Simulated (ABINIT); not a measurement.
# The crystal structure of PbAu₂

PbAu₂ (space group Fd3̄m, No. 227), with a = 7.962 Å. The picture shows the structure after relaxing cell and atoms with PBEsol in ABINIT.

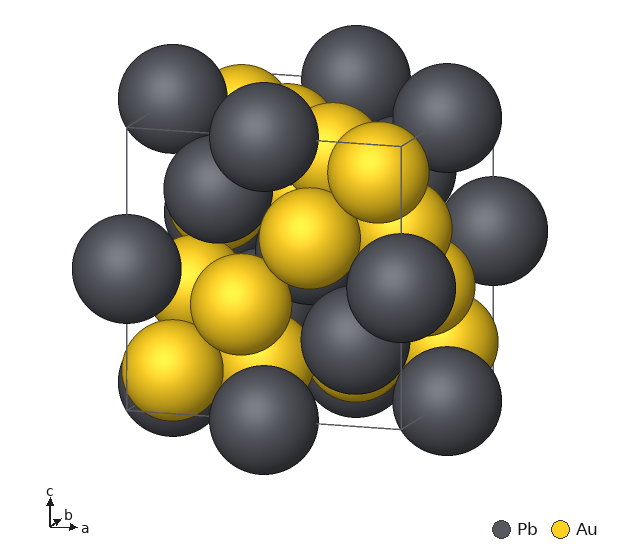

Balls are drawn so that nearest neighbours touch.

Around each Pb lie twelve Au and four Pb, twelve at 3.30 Å and four at 3.45 Å. Each Au has six Au neighbours, 2.81 Å away.

With 8 formula units in a cell of 504.7 Å³ the density is 15.82 g/cm³.

Cost of the run (ABINIT, relax cell and atoms, PBEsol, PbAu2, 6 atoms, k-mesh 6×6×6, cutoff 544.2 eV): 2.6 min of wall time on 8 MPI ranks of Arm Neoverse V2, shared host.
